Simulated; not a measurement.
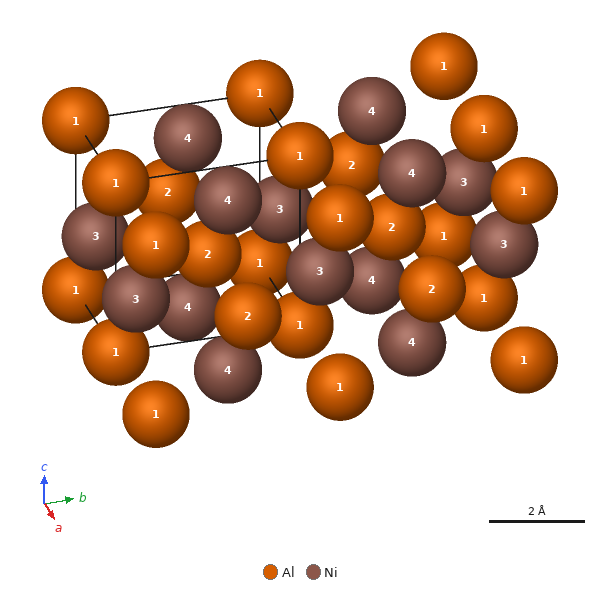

Fig. 1: The structure (spheres-only view of the cell of the calculation, repeated 2 × 2 × 1, seen at an oblique angle; atoms are numbered from 1 in the order of the input).

**AlNi: single-point calculation (part 1 of 2)**

System: AlNi (Pm-3m, 4 atoms in the cell).
Method: DFT, HSE06, PAW, plane waves, scalar-relativistic, spin-polarised (unnamed code).

The structure derives from an entry of the Crystallography Open Database. It belongs to a series of runs on one base structure; here: spin on, no starting moments, plain SCF. Figures and captions count atoms from 1; the log counts them from 0 in places.

## What the program printed
```
Warning: output.stress: scf.convergence.dr2_threshold = 1e-7 eV (the SCF's general default) is looser than the 4e-10 eV advised for a printed stress (1e-10 eV for each atom of the cell: 4). What an SCF threshold leaves in a stress goes as its square root, and in the free energy as the threshold itself, and one threshold admits the most on a small cell: of the crystals measured, under no hybrid functional and no lock of the moments, on runs that ended without the residual-converged pass, on stresses that held no estimate of that error, the worst erred by over 100 MPa in a component at 1e-7 eV an atom and by under 5 at 1e-10. Set scf.convergence.dr2_threshold to 4e-10 eV or tighter. The threshold is an SCF's pass mark: one that does not reach it within its budget of iterations ends unconverged, or closes short of it on a stop that the run arms, and scf.convergence.dr2_threshold's page says what that costs each kind of run
Warning: output.stress: scf.exx.energy_threshold = 1e-6 eV is looser than the 4e-8 eV advised for a stress under a hybrid functional (1e-8 eV for each atom of the cell: 4). Every SCF of the exchange loop can meet its threshold on dr2 while the loop round them stops early: no threshold on dr2 bounds what that leaves in the stress. Set scf.exx.energy_threshold to 4e-8 eV or tighter. The threshold is the loop's pass mark: a loop that does not reach it within its budget of cycles ends unconverged, and scf.exx.energy_threshold's page has the law
band count auto-derived: 27 (N_el = 42.0; filled up to band 21; 26 by the electrons, moments and atoms)
Engine: dft, aarch64-unknown-linux-gnu
Pseudopotentials: kind: paw
Pseudopotential: Al, paw, valence charge 3, recommended cutoff 420 eV (normal), Al.paw
Pseudopotential: Ni, paw, valence charge 18, recommended cutoff 420 eV (normal), Ni.paw
Functional definition: HSE06
  parameter a = 0.25
  parameter omega = 0.11/bohr
  exchange = pbe_x - a*pbe_x_sr(omega) + a*exact_x_sr(omega)
  correlation = pbe_c
Crystal: 4 atoms, lattice volume = 47.826 Å³
Basis set: ecut = 420 eV, 929 PW (Γ), exchange–correlation on 40×60×60 points (8 copies of the dense FFT grid, shifted against one another)
Bands: 27, of which v1, the nominal top of the filled ones, is band 21 counted from 1 (20 counted from 0)
Symmetry: 32 space group operations
Space group: Pm-3m (ITA 221), of the structure as read, at distance tolerance 3.6e-5 Å
k-points: 9 of 36
Non-local potential: Al, projectors of the file, l = 0: 2, l = 1: 2, l = 2: 1
Non-local potential: Ni, projectors of the file, l = 0: 3, l = 1: 2, l = 2: 3, l = 3: 1
PAW form: soft (Blöchl's): semilocal exchange-correlation on the pseudo side does not see the compensation charge
PAW frozen core: Al, regenerated for the run's functional, and the local potential with it (the file was generated under x = pbe(κ = 0.804, μ = 0.2195149727645171), c = pbe(β = 0.06672455060314922))
PAW frozen core: Ni, regenerated for the run's functional, and the local potential with it (the file was generated under x = pbe(κ = 0.804, μ = 0.2195149727645171), c = pbe(β = 0.06672455060314922))
PAW one-centre angular grid: Al, 110 points (default); XC on 64 Gauss nodes
PAW one-centre angular grid: Ni, 590 points (default); XC on 96 Gauss nodes
Initial density: superposition of atomic densities (chi_scale 0.1, normalization cell, long waves kept (reshape's long-wave potential 0.00 eV rms))
Initial wavefunctions: pseudopotential atomic-orbital guess
Functional: x = pbe(κ = 0.804, μ = 0.2195149727645171), c = pbe(β = 0.06672455060314922), warm-up for x = pbe(κ = 0.804, μ = 0.2195149727645171) + 0.25 (exact − pbe) at short range (hse, ω = 0.20786987370883472 Å⁻¹), c = pbe(β = 0.06672455060314922); [...]
iter 1 solved again at ethr=9.82e-3 eV; its pass at ethr=1.00e-1 eV (dr2=4.12e0 eV) is discarded
SCF iter   1: F=—  HF=-12757.778293 eV  |F-HF|=—  |Δ(HF+E_count)|=         —  Δρ=5.07e-2 (↑5.07e-2 ↓5.07e-2)  dr2=4.22e0  dr2_m=0.00e0  M=0.000 μB ∫|m|=0.000 μB  β_m=0.30  ethr=9.82e-3  ⟨swp⟩=3.2  Hψ=1189  notcnv=0
preconditioner: auto → none  [insulator: Δε(μ)=0.142 eV  Ē_g=8.245 eV  σ=0.050 eV  W_gap=0.54  n_scr=10 (ndim 8)  ℏωp=27.4 eV  f_vac=0.000  D(μ)=1.74/eV (n_scr^D=10)]
SCF iter   2: F=—  HF=-12757.804772 eV  |F-HF|=—  |Δ(HF+E_count)|=   2.65e-2  Δρ=6.04e-2 (↑6.04e-2 ↓6.04e-2)  dr2=4.37e0  dr2_m=0.00e0  M=0.000 μB ∫|m|=0.000 μB  β_m=0.23  ethr=9.82e-3  ⟨swp⟩=4.1  Hψ=638  notcnv=0  defer=1
preconditioner: auto → Kerker (q_TF=auto, 2.670 Å⁻¹)  [metal: Δε(μ)=0.055 eV  Ē_g=7.467 eV  σ=0.050 eV  W_gap=0.25  n_scr=10 (ndim 8)  ℏωp=27.4 eV  f_vac=0.000  D(μ)=2.24/eV (n_scr^D=18)]
spin=Collinear: Kerker preconditioning applied to the charge; magnetization (m = ρ↑ − ρ↓) channel mixes plain (no charge-response kernel on spin).
iter 3 solved again at ethr=7.16e-4 eV; its pass at ethr=9.82e-3 eV (dr2=3.01e-1 eV) is discarded
SCF iter   3: F=—  HF=-12755.521263 eV  |F-HF|=—  |Δ(HF+E_count)|=    2.28e0  Δρ=7.94e-2 (↑5.83e-2 ↓7.94e-2)  dr2=3.35e-1  dr2_m=2.02e0  M=2.140 μB ∫|m|=2.140 μB  ethr=7.16e-4  ⟨swp⟩=3.4  Hψ=1070  notcnv=0  defer=1
Mixer restart at iter 3: flushing history
eigensolver tolerance schedule calibrated: the retry pair's looser diagonalisation under-reported the residual by θ = 0.11 (0.10/decade); ethr = c·dr2/N_el runs at the constant in force after the calibration composes with the one it found (an armed cap, an earlier calibration), c = 9.8e-2
SCF iter   4: F=—  HF=-12756.983459 eV  |F-HF|=—  |Δ(HF+E_count)|=         —  Δρ=4.65e-2 (↑3.92e-2 ↓4.65e-2)  dr2=2.97e-1  dr2_m=7.59e-1  M=0.588 μB ∫|m|=0.590 μB  β_m=0.23  ethr=7.16e-4  ⟨swp⟩=2.6  Hψ=989  notcnv=0  defer=2
SCF iter   5: F=—  HF=-12757.026115 eV  |F-HF|=—  |Δ(HF+E_count)|=   4.27e-2  Δρ=3.95e-2 (↑3.22e-2 ↓3.95e-2)  dr2=2.43e-1  dr2_m=5.29e-1  M=0.522 μB ∫|m|=0.525 μB  β_m=0.51  ethr=6.96e-4  ⟨swp⟩=2.1  Hψ=973  notcnv=0
SCF iter   6: F=—  HF=-12757.082161 eV  |F-HF|=—  |Δ(HF+E_count)|=   5.60e-2  Δρ=1.58e-2 (↑1.58e-2 ↓3.89e-3)  dr2=7.15e-2  dr2_m=2.84e-2  M=0.167 μB ∫|m|=0.189 μB  β_m=0.49  ethr=5.68e-4  ⟨swp⟩=3.4  Hψ=1131  notcnv=0
SCF iter   7: F=—  HF=-12757.071737 eV  |F-HF|=—  |Δ(HF+E_count)|=   1.04e-2  Δρ=3.88e-3 (↑3.88e-3 ↓3.33e-3)  dr2=4.04e-3  dr2_m=4.85e-3  M=0.084 μB ∫|m|=0.111 μB  β_m=0.63  ethr=1.68e-4  ⟨swp⟩=3.1  Hψ=1086  notcnv=0  defer=1
SCF iter   8: F=—  HF=-12757.076686 eV  |F-HF|=—  |Δ(HF+E_count)|=   4.95e-3  Δρ=5.51e-3 (↑5.51e-3 ↓3.19e-3)  dr2=1.96e-2  dr2_m=1.43e-3  M=0.053 μB ∫|m|=0.070 μB  β_m=0.63  ethr=9.46e-6  ⟨swp⟩=4.4  Hψ=1294  notcnv=0
SCF iter   9: F=—  HF=-12757.076020 eV  |F-HF|=—  |Δ(HF+E_count)|=   6.66e-4  Δρ=1.17e-3 (↑3.08e-4 ↓1.17e-3)  dr2=2.67e-4  dr2_m=1.65e-4  M=0.012 μB ∫|m|=0.014 μB  β_m=0.71  ethr=9.46e-6  ⟨swp⟩=3.7  Hψ=1297  notcnv=0
Mixer restart at iter 9: flushing history
SCF iter  10: F=—  HF=-12757.076360 eV  |F-HF|=—  |Δ(HF+E_count)|=         —  Δρ=1.33e-4 (↑1.33e-4 ↓1.33e-4)  dr2=2.94e-5  dr2_m=0.00e0  M=0.000 μB ∫|m|=0.000 μB  β_m=0.71  ethr=6.27e-7  ⟨swp⟩=3.7  Hψ=600  notcnv=0
SCF iter  11: F=—  HF=-12757.076354 eV  |F-HF|=—  |Δ(HF+E_count)|=   6.05e-6  Δρ=8.82e-5 (↑8.82e-5 ↓8.82e-5)  dr2=1.88e-5  dr2_m=0.00e0  M=0.000 μB ∫|m|=0.000 μB  β_m=0.79  ethr=6.89e-8  ⟨swp⟩=3.1  Hψ=515  notcnv=0
SCF iter  12: F=—  HF=-12757.076358 eV  |F-HF|=—  |Δ(HF+E_count)|=   4.47e-6  Δρ=2.42e-4 (↑2.42e-4 ↓2.42e-4)  dr2=6.35e-5  dr2_m=0.00e0  M=0.000 μB ∫|m|=0.000 μB  β_m=0.39  ethr=4.40e-8  ⟨swp⟩=4.0  Hψ=609  notcnv=0  recentre
SCF iter  13: F=—  HF=-12757.076349 eV  |F-HF|=—  |Δ(HF+E_count)|=   9.36e-6  Δρ=2.59e-5 (↑2.59e-5 ↓2.59e-5)  dr2=1.36e-6  dr2_m=0.00e0  M=0.000 μB ∫|m|=0.000 μB  β_m=0.65  ethr=4.40e-8  ⟨swp⟩=3.9  Hψ=544  notcnv=0
SCF iter  14: F=—  HF=-12757.076348 eV  |F-HF|=—  |Δ(HF+E_count)|=   6.39e-7  Δρ=1.20e-5 (↑1.20e-5 ↓1.20e-5)  dr2=1.82e-7  dr2_m=0.00e0  M=0.000 μB ∫|m|=0.000 μB  β_m=0.82  ethr=3.20e-9  ⟨swp⟩=3.6  Hψ=475  notcnv=0
SCF iter  15: F=—  HF=-12757.076348 eV  |F-HF|=—  |Δ(HF+E_count)|=   1.04e-8  Δρ=3.26e-6 (↑3.26e-6 ↓3.26e-6)  dr2=1.30e-8  dr2_m=0.00e0  M=0.000 μB ∫|m|=0.000 μB  β_m=0.91  ethr=4.25e-10  ⟨swp⟩=3.8  Hψ=535  notcnv=0
SCF iter  16: F=—  HF=-12757.076348 eV  |F-HF|=—  |Δ(HF+E_count)|=  2.91e-10  Δρ=1.12e-6 (↑1.12e-6 ↓1.12e-6)  dr2=1.82e-9  dr2_m=0.00e0  M=0.000 μB ∫|m|=0.000 μB  β_m=0.77  ethr=3.04e-11  ⟨swp⟩=3.9  Hψ=489  notcnv=0
SCF iter  17: F=—  HF=-12757.076348 eV  |F-HF|=—  |Δ(HF+E_count)|=  4.15e-10  Δρ=7.31e-7 (↑7.31e-7 ↓7.31e-7)  dr2=8.27e-10  dr2_m=0.00e0  M=0.000 μB ∫|m|=0.000 μB  β_m=0.88  ethr=4.26e-12  ⟨swp⟩=3.4  Hψ=564  notcnv=0
SCF iter  18: F=-12757.076348 eV  HF=-12757.076348 eV  |F-HF|=0.00e0  |Δ(HF+E_count)|=  8.73e-11  Δρ=5.90e-8 (↑5.90e-8 ↓5.90e-8)  dr2=5.83e-12  dr2_m=0.00e0  M=0.000 μB ∫|m|=0.000 μB  ethr=1.94e-12  ⟨swp⟩=2.1  Hψ=435  notcnv=0
SCF 1 converged in 18 iterations: F = -12757.076348 eV  dr2 = 5.83e-12
  greatest PAW one-centre occupation: 1.001 electrons in one spin orbital (limit 2), on the Ni atom at site 3 (counted from 0), in its partial waves of l = 1
Initial density: handed on by an earlier stage of this run
Initial wavefunctions: those handed on with the density
Functional: x = pbe(κ = 0.804, μ = 0.2195149727645171) + 0.25 (exact − pbe) at short range (hse, ω = 0.20786987370883472 Å⁻¹), c = pbe(β = 0.06672455060314922); HSE06 as pw.x's `hse` composes it (authors' and Libxc's form: `xc: wpbeh`)
Exchange kernel: α = 0.2500, screened, ω = 0.2079 Å⁻¹, Wigner–Seitz truncation, v(0) = 978.4382 eV·Å³, q-mesh 4×3×3, nearest image of the exchange supercell L = 11.52 Å, pair-density grid 15×18×18, without the augmentation charges, whose exchange is taken in its separable form by FFT convolution over the k-point m [...]
Frozen-core exchange: fock
iter 1 solved again at ethr=3.38e-3 eV; its pass at ethr=1.00e-1 eV (dr2=1.44e0 eV) is discarded
```

Cost: the unnamed-code run behind this (4 atoms in its input) needed 7.2 s (wall time) on 4 threads of Arm Neoverse V2, with a peak memory of 0.61 GiB. Launch command: `dft run input.yaml --threads 4 --pin off --max-ram 10240MiB --backend cpu --events-out ev --progress --plain --runs-dir out`. The host was shared, so the time is rough. The unnamed code was a development build.
